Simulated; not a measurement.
# Single-point calculation, with input and output: Cu

The run: single-point calculation of Cu (Fm-3m, 2 atoms in the cell). Method and program: DFT PBEsol, scalar-relativistic, plane waves, PAW, no spin polarisation.

The structure derives from an entry of the Crystallography Open Database. It belongs to a series of runs on one base structure; here: the relaxed cell repeated 2 times. Figures and captions count atoms from 1; the log counts them from 0 in places.

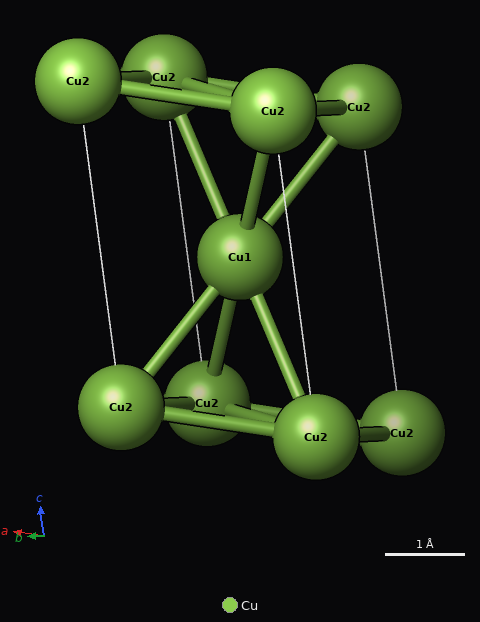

The structure as given in the input (ball-and-stick view of the cell of the calculation, seen at an oblique angle; atoms are numbered from 1 in the order of the input).

**Input file**
```yaml
crystal:
  lattice:
    - [0.0, -1.7816860088, -1.7816860088]
    - [-1.7816860088, 0.0, -1.7816860088]
    - [1.7816860088, 1.7816860088, -3.5633720176]
  atoms:
    - { symbol: Cu, position: [0.5, 0.5, 0.5] }
    - { symbol: Cu, position: [0.0, 0.0, 0.0] }
basis:
  ecutwfc: 420
kpoints:
  mp_grid: { grid: [30, 30, 28] }
hamiltonian:
  xc: pbesol
scf:
  occupations: { method: gaussian, width: 0.15 }
output:
  forces: true
  stress: true
  eigenvalues: true
```

Hardware: 2 threads of Intel Xeon @ 2.50GHz (Skylake/Cascade Lake), 192 GiB of memory available, shared host.

Launch command:
```bash
dft run input.yaml --threads 2 --pin off --max-ram 5120MiB --backend cpu --events-out ev --progress --plain --runs-dir out
```

**Log**
```
Warning: crystal.symmetry: narrowed to the stabiliser of the k-point mesh — unitary ops 24 → 8; excluded 16 operations that carry a point of the 30×30×28 mesh (shift [0, 0, 0]) off the mesh (the run samples exactly the mesh kpoints.mp_grid names, as under crystal.symmetry.detect: false, and its converged state has the mesh's symmetry, not the crystal's; ε∞, the Born charges and the force constants of a linear response (`dielectric:` by the response, `phonons.method: dfpt`) are averaged over those of the crystal's operations that the state keeps within a tolerance, where `mesh_tensors`, `unaveraged_element` or `gamma_mean_max_change_ev_ang2` stands beside them; a row that `dielectric.field_direction` solves alone is averaged likewise, with nothing beside; a Γ-centred mesh of equal divisions is mapped onto itself by every operation and keeps the whole group, as does a half-shifted one under kpoints.further_shifts: images)
Engine: dft, x86_64-unknown-linux-gnu
Pseudopotentials: kind: paw
Pseudopotential: Cu, paw, valence charge 19, recommended cutoff 420 eV (normal), Cu.paw
Functional definition: PBEsol
  exchange = pbesol_x
  correlation = pbesol_c
Crystal: 2 atoms, lattice volume = 22.623 Å³
Basis set: ecut = 420 eV, 457 PW (Γ), exchange–correlation on 36×36×60 points (8 copies of the dense FFT grid, shifted against one another)
Bands: 23, of which v1, the nominal top of the filled ones, is band 19 counted from 1 (18 counted from 0)
Symmetry: 8 space group operations
k-points: 6527 of 25200
Non-local potential: Cu, projectors of the file, l = 0: 3, l = 1: 2, l = 2: 3, l = 3: 1
PAW form: soft (Blöchl's): semilocal exchange-correlation on the pseudo side does not see the compensation charge
PAW frozen core: Cu, regenerated for the run's functional, and the local potential with it (the file was generated under x = pbe(κ = 0.804, μ = 0.2195149727645171), c = pbe(β = 0.06672455060314922))
PAW one-centre angular grid: Cu, 590 points (default); XC on 64 Gauss nodes
Initial density: superposition of atomic densities (neutral atoms: chi_scale 0, normalization atom), corrected by the library's trained network
Initial wavefunctions: pseudopotential atomic-orbital guess
Functional: x = pbesol(κ = 0.804, μ = 0.12345679012345678), c = pbesol(β = 0.046)
SCF iter   1: F=—  HF=-13177.561302 eV  |F-HF|=—  |Δ(HF+E_count)|=         —  Δρ=2.07e-2  dr2=4.99e-2  ethr=1.77e-3  ⟨swp⟩=4.7  Hψ=542539  notcnv=0
preconditioner: auto → none  [metal: Δε(μ)=0.001 eV  Ē_g=11.145 eV  σ=0.150 eV  W_gap=0.01  n_scr=8 (ndim 8)  ℏωp=36.6 eV  f_vac=0.000  D(μ)=0.58/eV (n_scr^D=2)  sad-step TF]
SCF iter   2: F=—  HF=-13177.550400 eV  |F-HF|=—  |Δ(HF+E_count)|=   1.09e-2  Δρ=4.91e-3  dr2=3.13e-3  ethr=1.31e-4  ⟨swp⟩=2.4  Hψ=269192  notcnv=0  defer=153
SCF iter   3: F=—  HF=-13177.549753 eV  |F-HF|=—  |Δ(HF+E_count)|=   6.48e-4  Δρ=1.29e-3  dr2=2.14e-4  ethr=8.24e-6  ⟨swp⟩=1.1  Hψ=149719  notcnv=0  defer=153
SCF iter   4: F=—  HF=-13177.549667 eV  |F-HF|=—  |Δ(HF+E_count)|=   8.56e-5  Δρ=6.00e-5  dr2=2.78e-7  ethr=5.64e-7  ⟨swp⟩=2.6  Hψ=214640  notcnv=0  defer=153
SCF iter   5: F=—  HF=-13177.549670 eV  |F-HF|=—  |Δ(HF+E_count)|=   3.02e-6  Δρ=8.98e-6  dr2=7.52e-9  ethr=7.32e-10  ⟨swp⟩=2.0  Hψ=236546  notcnv=0  defer=153
SCF iter   6: F=-13177.549670 eV  HF=-13177.549670 eV  |F-HF|=2.18e-11  |Δ(HF+E_count)|=   1.24e-8  Δρ=4.00e-7  dr2=1.16e-11  ethr=1.98e-11  ⟨swp⟩=2.2  Hψ=482672  notcnv=0
SCF 1 converged in 6 iterations: F = -13177.549670 eV  dr2 = 1.16e-11
  greatest PAW one-centre occupation: 1.000 electrons in one spin orbital (limit 2), on the Cu atom at site 1 (counted from 0), in its partial waves of l = 0
```

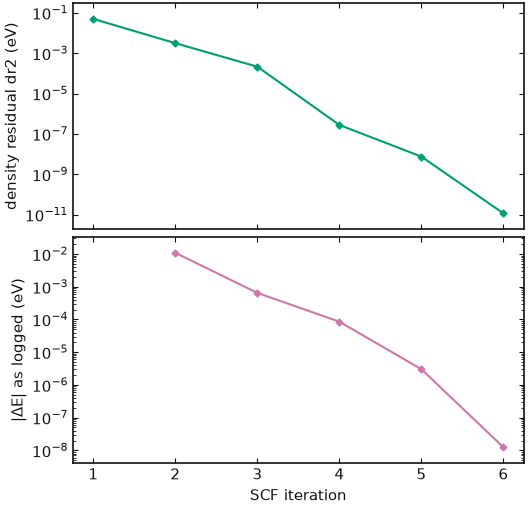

Convergence of the self-consistent field: density residual dr2 and size of the energy change against the SCF iteration. The residual falls at every step.

```
SCF converged after 6 iterations
Free energy (F): -13177.549670 eV
Harris-Foulkes:  -13177.549670 eV  (|F-HF|=2.18e-11)
Internal energy: -13177.543417 eV  (E = F + TS)
E sigma→0 (E₀):  -13177.546543 eV
Entropy (-TS):   -0.006253 eV (-3.126 meV/atom)
Fermi energy:    17.552651 eV
--- Per-component energies (eV) ---
  E_band       = -691.002776
  E_kinetic    = 601.288447
  E_local      = -7939.233050  (includes V_loc(G=0)·N_el)
  E_nonlocal   = 782.063487
  E_hartree    = 3496.714779
  E_xc         = -178.817852
  E_vxc        = -231.798876  (∫ρ·V_xc dr)
  E_paw        = -3251.543212  (= ΣΔE_a)
  E_vpaw       = -896.753159  (= ΣTr[D̂ρ^β])
  E_aug_tail   = 0.000435  (compensation charges beyond the density's cutoff)
  E_ewald      = -6688.428855
  E_core_change = 0.412404  (= ΣΔE_core)
  E_smearing   = -0.006253  (= −TS)
  E_closure    = -0.000000  (closes the sum)
  Σ components = -13177.549670   (vs F -13177.549670, Δ=0.00e0)
--- Forces (eV/Å), atoms counted from 1 ---
  atom   1  Cu     0.00000000     0.00000000     0.00000000
  atom   2  Cu     0.00000000     0.00000000     0.00000000
  max |Σ_I F_I| component: 1.10e-29 eV/Å
--- Stress (GPa, compression-positive) ---
        0.019868       0.013427      -0.011748
        0.013427       0.019868      -0.011748
       -0.011748      -0.011748       0.020887
  P = ⅓ Tr σ = 0.0202 GPa (0.202 kbar)
--- Band table (eV; the first three rows and the last of 6527) ---
  k-point 0: bands = ["-94.8302", "-94.8131", "-52.4102", "-52.3007", "-52.3007", "-52.2814", "-52.2814", "-52.2813", "7.7485", "12.1742", "14.3569", "14.3569", "14.3911", "14.3911", "14.3912", "15.2932", "15.2932", "15.9076", "15.9076", "16.3161", "21.4899", "38.9266", "40.0883"]
  k-point 1: bands = ["-94.8302", "-94.8132", "-52.4098", "-52.3006", "-52.3006", "-52.2817", "-52.2815", "-52.2815", "7.7605", "12.1672", "14.3586", "14.3586", "14.3884", "14.3936", "14.3936", "15.2921", "15.2921", "15.9037", "15.9037", "16.2561", "21.5797", "38.9360", "40.0906"]
  k-point 2: bands = ["-94.8300", "-94.8134", "-52.4086", "-52.3004", "-52.3004", "-52.2829", "-52.2817", "-52.2816", "7.7966", "12.1455", "14.3636", "14.3636", "14.3802", "14.4009", "14.4009", "15.2891", "15.2891", "15.8919", "15.8920", "16.0894", "21.8364", "38.9640", "40.0977"]
  k-point 6526: bands = ["-94.8103", "-94.8103", "-52.3888", "-52.3888", "-52.3339", "-52.3339", "-52.3157", "-52.3157", "12.8556", "12.8556", "13.4670", "13.4670", "14.3962", "14.3962", "15.0862", "15.0862", "15.9514", "15.9514", "18.4939", "18.4939", "24.4181", "24.4181", "30.4099"]
```

**Results in brief**

| quantity | value |
| --- | --- |
| outcome | converged |
| space group (tolerance 0.01 Å) | Fm-3m (225) |
| electrons treated | 38 |
| free energy | −13177.5497 eV |
| Fermi energy | 17.553 eV |
| gap on the k-point mesh | none (metallic) |
| pressure | 0.02 GPa |
| largest force (length of the vector) | under 0.001 eV/Å |
| wall time | 2 min (CPU time 3.9 min) |
| peak memory | 2.8 GiB |

The program warns: the k-point mesh lowers the symmetry that the run can use.
